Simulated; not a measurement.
**Run report: W$_{2}$S$_{5}$ (charge −1), geometry relaxation (part 1 of 2)**

- system: W$_{2}$S$_{5}$ (defect cell, 14 atoms in the cell, total charge −1)
- method: DFT PBE, scalar-relativistic, plane waves, PAW, spin-polarised

The structure derives from a Materials Project entry. It belongs to a series of runs on one base structure; here: W vacancy (site a), charge -1, atoms relaxed at the host's cell, started again with a moment of 3 μB. Figures and captions count atoms from 1; the log counts them from 0 in places.

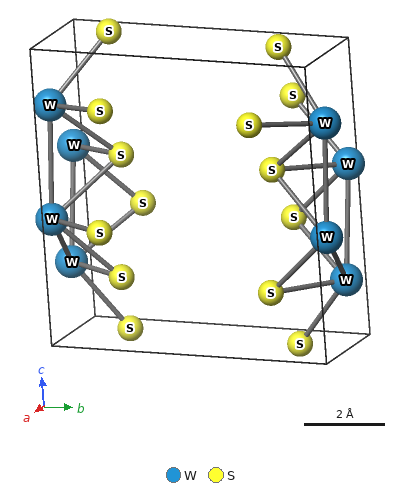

The starting structure (ball-and-stick view of the cell of the calculation, seen slightly off an axis). An atom can appear more than once, as a periodic image.

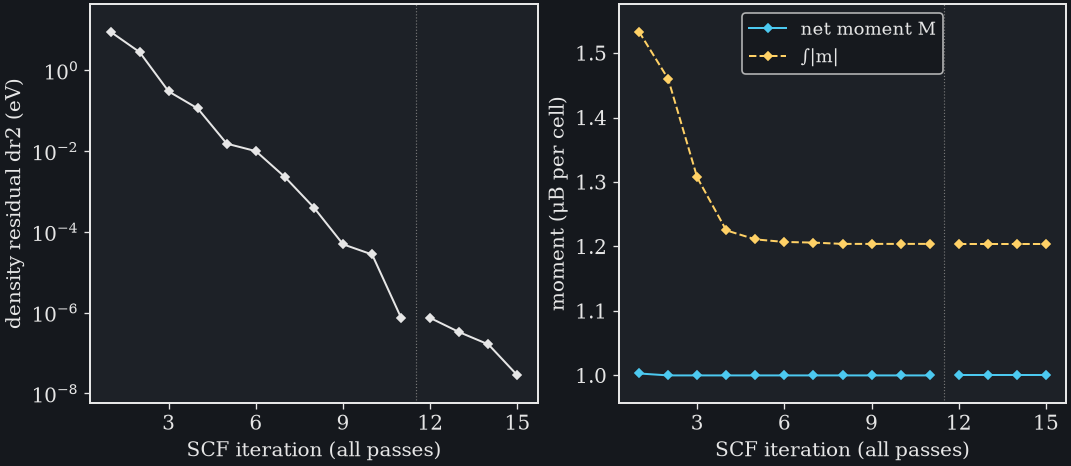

Convergence of the self-consistent field: density residual dr2 and magnetic moment against the SCF iteration. The dotted lines part the SCF passes of the relaxation: geometry steps, rejected trials and re-solves on a re-selected basis. The passes take 11 and 4 iterations. The net moment stays at 1.0 μB per cell.

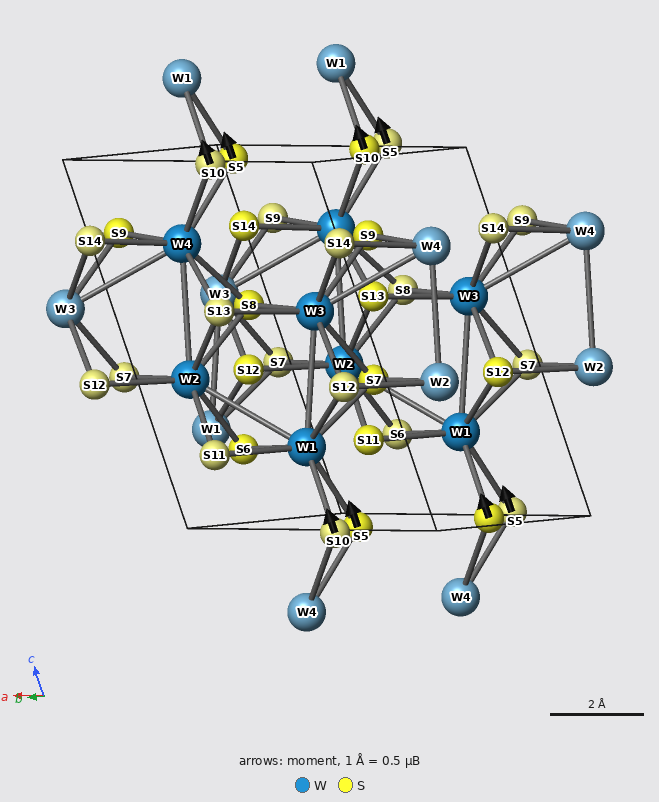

Magnetic moments of the sites as black arrows (ball-and-stick view of the cell of the calculation, seen at an oblique angle; neighbours outside the cell are drawn fainter; atoms are numbered from 1 in the order of the input); small moments hardly show. The run is collinear, so the axis drawn is arbitrary. Site moments: S5 (0.31 μB); S10 (0.29 μB). They are counted near the atoms and needn't add up to the moment of the cell.

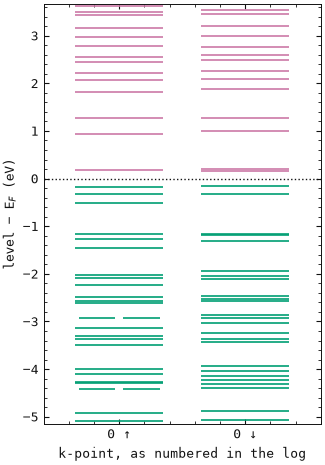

Kohn–Sham levels near the Fermi level (dotted) at the few k-points that the log prints; levels within 0.02 eV of each other stand side by side. Among these points the highest filled and lowest empty levels are 0.30 eV apart, which is the gap on the mesh.

The input that produced these results follows, with the program's output.

Input file:
```yaml
crystal:
  lattice:
    - [4.7816210048, -2.7606701743, 0.0]
    - [1.5938736683, -0.9202233914, -7.4744489262]
    - [6.375494673, 5.5213403485, 0.0]
  atoms:
    - { symbol: W, position: [0.4111339607, 0.9970432728, 0.2248471236] }
    - { symbol: W, position: [0.7868310134, 0.9987869526, 0.4055009468] }
    - { symbol: W, position: [0.1923319602, 0.9987869526, 0.5944990532] }
    - { symbol: W, position: [0.6359810843, 0.9970432728, 0.7751528764] }
    - { symbol: S, position: [0.4316179005, 0.8139604475, 1.0], spin: 0.5 }
    - { symbol: S, position: [0.8051752226, 0.783039764, 0.2072134748], spin: 0.5 }
    - { symbol: S, position: [0.1862241979, 0.7839218573, 0.3999322943] }
    - { symbol: S, position: [0.5861564922, 0.7839218573, 0.6000677057] }
    - { symbol: S, position: [0.0123886975, 0.783039764, 0.7927865252], spin: 0.5 }
    - { symbol: S, position: [0.2992838895, 0.1757330758, 1.0], spin: 0.5 }
    - { symbol: S, position: [0.6517506017, 0.2161061358, 0.2100386301], spin: 0.5 }
    - { symbol: S, position: [0.0417757187, 0.2120214295, 0.3986068611] }
    - { symbol: S, position: [0.4403825799, 0.2120214295, 0.6013931389] }
    - { symbol: S, position: [0.8617892318, 0.2161061358, 0.7899613699], spin: 0.5 }
  host:
    lattice:
      - [1.5938736683, 0.9202233914, 7.4744489262]
      - [-1.5938736683, 0.9202233914, 7.4744489262]
      - [0.0, -1.8404467828, 7.4744489262]
    atoms:
      - { symbol: W, position: [0.0006774492, 0.0006774492, 0.0006774492] }
      - { symbol: S, position: [0.4040742748, 0.4040742748, 0.4040742748] }
      - { symbol: S, position: [0.263948276, 0.263948276, 0.263948276] }
total_charge: -1
basis:
  ecutwfc: 420
  xc_grid: 2
kpoints:
  mp_grid: { grid: [1, 1, 1], shift: [0.0, 0.0, 0.0] }
hamiltonian:
  xc: pbe
scf:
  occupations: { method: gaussian, width: 0.01 }
output:
  forces: true
  stress: false
  eigenvalues: true
  populations: true
  charged_corrections:
    defect_position: [0.00067745, 0.99796765, 1.0]
    epsilon: [[11.5894, 0.0, 0.0], [0.0, 11.5894, 0.0], [0.0, 0.0, 3.2073]]
magnetization:
  spin_polarized: true
relax:
  adjacent_minimum: "off"
  f_tol: 0.025
  max_steps: 45
```

Launch command:
```bash
dft run input.yaml --threads 4 --pin off --max-ram 10240MiB --backend cpu --events-out ev --progress --plain --runs-dir out
```

What the program printed:
```
Engine: dft, aarch64-unknown-linux-gnu
Pseudopotentials: kind: paw
Pseudopotential: W, paw, valence charge 14, recommended cutoff 420 eV (normal), W.paw
Pseudopotential: S, paw, valence charge 6, recommended cutoff 420 eV (normal), S.paw
Functional definition: PBE
  parameter kappa = 0.804
  parameter beta = 0.06672455060314922
  exchange = pbe_x(kappa = kappa, mu = beta*pi^2/3)
  correlation = pbe_c(beta = beta)
Crystal: 14 atoms, lattice volume = 328.888 Å³
Basis set: ecut = 420 eV, 6405 PW (Γ), exchange–correlation on 80×108×120 points (8 copies of the dense FFT grid, shifted against one another)
Bands: 74, of which v1, the nominal top of the filled ones, is band 59 counted from 1 (58 counted from 0)
Symmetry: 2 space group operations
Space group: Cm (ITA 8), of the structure as read, at distance tolerance 6.9e-5 Å
Magnetic group: BNS 8.32 (UNI 39), of the structure as read, at distance tolerance 6.9e-5 Å
k-points: 1
Non-local potential: W, projectors of the file, l = 0: 3, l = 1: 2, l = 2: 2, l = 3: 1
Non-local potential: S, projectors of the file, l = 0: 2, l = 1: 2, l = 2: 2
PAW form: soft (Blöchl's): semilocal exchange-correlation on the pseudo side does not see the compensation charge
PAW one-centre angular grid: W, 590 points (default); XC on 64 Gauss nodes
PAW one-centre angular grid: S, 110 points (default); XC on 64 Gauss nodes
Initial density: superposition of atomic densities (chi_scale 0.1, normalization cell)
Starting moments: Σ|m| = 3 μB on 6 of 14 sites
Initial wavefunctions: pseudopotential atomic-orbital guess
Functional: x = pbe(κ = 0.804, μ = 0.2195149727645171), c = pbe(β = 0.06672455060314922)
SCF iter   1: F=—  HF=-50557.074307 eV  |F-HF|=—  |Δ(HF+E_count)|=         —  Δρ=2.52e-2 (↑2.32e-2 ↓2.52e-2)  dr2=9.05e0  dr2_m=1.47e-1  M=1.003 μB ∫|m|=1.533 μB  β_m=0.30  ethr=3.10e-3  ⟨swp⟩=7.0  Hψ=587  notcnv=0  defer=4
Mixer restart at iter 1: flushing history
preconditioner: auto → Resta (q_TF=auto, 2.297 Å⁻¹)  ε∞=5.8  [insulator: Δε(μ)=0.042 eV  Ē_g=8.618 eV  σ=0.010 eV  W_gap=1.00  n_scr=58 (ndim 8)  ℏωp=18.9 eV  f_vac=0.160  D(μ)=1.28/eV (n_scr^D=2)  ε∞_Penn≈5.8]
spin=Collinear: Resta preconditioning applied to the charge; magnetization (m = ρ↑ − ρ↓) channel mixes plain (no charge-response kernel on spin).
SCF iter   2: F=—  HF=-50558.369785 eV  |F-HF|=—  |Δ(HF+E_count)|=    1.30e0  Δρ=1.64e-2 (↑1.46e-2 ↓1.64e-2)  dr2=2.84e0  dr2_m=8.35e-2  M=1.000 μB ∫|m|=1.460 μB  β_m=0.49  ethr=3.10e-3  ⟨swp⟩=4.0  Hψ=296  notcnv=0  defer=21
SCF iter   3: F=—  HF=-50559.692523 eV  |F-HF|=—  |Δ(HF+E_count)|=    1.32e0  Δρ=5.67e-3 (↑4.71e-3 ↓5.67e-3)  dr2=3.01e-1  dr2_m=1.33e-2  M=1.000 μB ∫|m|=1.307 μB  β_m=0.67  ethr=2.42e-3  ⟨swp⟩=3.0  Hψ=229  notcnv=0  defer=21
SCF iter   4: F=—  HF=-50559.778310 eV  |F-HF|=—  |Δ(HF+E_count)|=   8.58e-2  Δρ=1.96e-3 (↑1.96e-3 ↓1.96e-3)  dr2=1.14e-1  dr2_m=1.02e-3  M=1.000 μB ∫|m|=1.225 μB  β_m=0.62  ethr=2.57e-4  ⟨swp⟩=3.0  Hψ=250  notcnv=0  defer=21
SCF iter   5: F=—  HF=-50559.768090 eV  |F-HF|=—  |Δ(HF+E_count)|=         —  Δρ=9.06e-4 (↑9.06e-4 ↓8.07e-4)  dr2=1.53e-2  dr2_m=3.43e-4  M=1.000 μB ∫|m|=1.211 μB  β_m=0.62  ethr=9.75e-5  ⟨swp⟩=3.0  Hψ=221  notcnv=0  defer=21
Mixer restart at iter 5: flushing history
SCF iter   6: F=—  HF=-50559.776240 eV  |F-HF|=—  |Δ(HF+E_count)|=   8.15e-3  Δρ=6.11e-4 (↑6.11e-4 ↓5.16e-4)  dr2=9.99e-3  dr2_m=1.10e-4  M=1.000 μB ∫|m|=1.207 μB  β_m=0.59  ethr=1.30e-5  ⟨swp⟩=3.0  Hψ=231  notcnv=0  defer=21
SCF iter   7: F=—  HF=-50559.776989 eV  |F-HF|=—  |Δ(HF+E_count)|=   7.48e-4  Δρ=3.33e-4 (↑3.33e-4 ↓2.91e-4)  dr2=2.28e-3  dr2_m=4.66e-5  M=1.000 μB ∫|m|=1.206 μB  β_m=0.68  ethr=8.54e-6  ⟨swp⟩=3.0  Hψ=188  notcnv=0  defer=21
SCF iter   8: F=—  HF=-50559.778089 eV  |F-HF|=—  |Δ(HF+E_count)|=   1.10e-3  Δρ=1.21e-4 (↑1.21e-4 ↓1.11e-4)  dr2=3.97e-4  dr2_m=6.83e-6  M=1.000 μB ∫|m|=1.204 μB  β_m=0.78  ethr=1.95e-6  ⟨swp⟩=2.0  Hψ=206  notcnv=0  defer=21
SCF iter   9: F=—  HF=-50559.778268 eV  |F-HF|=—  |Δ(HF+E_count)|=   1.79e-4  Δρ=4.00e-5 (↑3.43e-5 ↓4.00e-5)  dr2=4.92e-5  dr2_m=2.09e-7  M=1.000 μB ∫|m|=1.204 μB  β_m=0.88  ethr=3.39e-7  ⟨swp⟩=2.0  Hψ=211  notcnv=0  defer=21
SCF iter  10: F=—  HF=-50559.778287 eV  |F-HF|=—  |Δ(HF+E_count)|=   1.91e-5  Δρ=2.68e-5 (↑2.55e-5 ↓2.68e-5)  dr2=2.75e-5  dr2_m=1.02e-8  M=1.000 μB ∫|m|=1.204 μB  β_m=0.76  ethr=4.21e-8  ⟨swp⟩=2.0  Hψ=233  notcnv=0  defer=21
SCF iter  11: F=-50559.778285 eV  HF=-50559.778284 eV  |F-HF|=4.66e-7  |Δ(HF+E_count)|=   2.55e-6  Δρ=5.93e-6 (↑5.01e-6 ↓5.93e-6)  dr2=7.36e-7  dr2_m=1.48e-8  M=1.000 μB ∫|m|=1.204 μB  ethr=1.34e-8  ⟨swp⟩=12.0  Hψ=681  notcnv=0
SCF 1 converged in 11 iterations: F = -50559.778285 eV  dr2 = 7.36e-7
  greatest PAW one-centre occupation: 1.000 electrons in one spin orbital (limit 2), on the W atom at site 3 (counted from 0), in its partial waves of l = 0
relax step   1: F+E_penalty+E_count = -50559.77828471 eV  Δ(F+E_penalty+E_count) = +0.000e0 eV  max|allowed force component| = 7.769e-3 eV/Å  Δτ_max = 0.0000 Å  (11 SCF iters, dr2 threshold 1.56e-5 eV, accepted)
Initial density: handed on by an earlier stage of this run
Starting moments: Σ|m| = 3 μB on 6 of 14 sites; this step starts from the density that it was given
Initial wavefunctions: those handed on with the density
iter 1 solved again at ethr=6.29e-10 eV; its pass at ethr=3.10e-3 eV (dr2=7.36e-7 eV) is discarded
SCF iter   1: F=—  HF=-50559.778284 eV  |F-HF|=—  |Δ(HF+E_count)|=         —  Δρ=5.79e-6 (↑5.21e-6 ↓5.79e-6)  dr2=7.36e-7  dr2_m=1.67e-8  M=1.000 μB ∫|m|=1.204 μB  β_m=0.65  ethr=6.29e-10  ⟨swp⟩=1.0  Hψ=360  notcnv=0
preconditioner: auto → Resta (q_TF=auto, 2.297 Å⁻¹)  ε∞=6.4  [insulator: Δε(μ)=0.301 eV  Ē_g=8.159 eV  σ=0.010 eV  W_gap=1.00  n_scr=58 (ndim 8)  ℏωp=18.9 eV  f_vac=0.175  D(μ)=0.00/eV (n_scr^D=0)  ε∞_Penn≈6.4]
spin=Collinear: Resta preconditioning applied to the charge; magnetization (m = ρ↑ − ρ↓) channel mixes plain (no charge-response kernel on spin).
SCF iter   2: F=—  HF=-50559.778285 eV  |F-HF|=—  |Δ(HF+E_count)|=   3.49e-7  Δρ=3.40e-6 (↑3.36e-6 ↓3.40e-6)  dr2=3.27e-7  dr2_m=5.10e-9  M=1.000 μB ∫|m|=1.204 μB  β_m=0.65  ethr=6.29e-10  ⟨swp⟩=1.5  Hψ=149  notcnv=0
SCF iter   3: F=—  HF=-50559.778285 eV  |F-HF|=—  |Δ(HF+E_count)|=   2.86e-7  Δρ=2.05e-6 (↑1.98e-6 ↓2.05e-6)  dr2=1.63e-7  dr2_m=9.94e-11  M=1.000 μB ∫|m|=1.204 μB  β_m=0.60  ethr=2.80e-10  ⟨swp⟩=2.0  Hψ=211  notcnv=0
SCF iter   4: F=-50559.778285 eV  HF=-50559.778285 eV  |F-HF|=1.05e-8  |Δ(HF+E_count)|=   8.70e-9  Δρ=7.99e-7 (↑7.33e-7 ↓7.99e-7)  dr2=2.78e-8  dr2_m=1.86e-10  M=1.000 μB ∫|m|=1.204 μB  ethr=8.55e-11  ⟨swp⟩=5.0  Hψ=491  notcnv=0
SCF 2 converged in 4 iterations: F = -50559.778285 eV  dr2 = 2.78e-8
```

The PBE relaxation behind this (14 atoms in its input) needed 3.1 s of wall time on 4 threads of Arm Neoverse V2, with a peak memory of 0.49 GiB. The machine was shared, so the time is rough. The program was a development build.
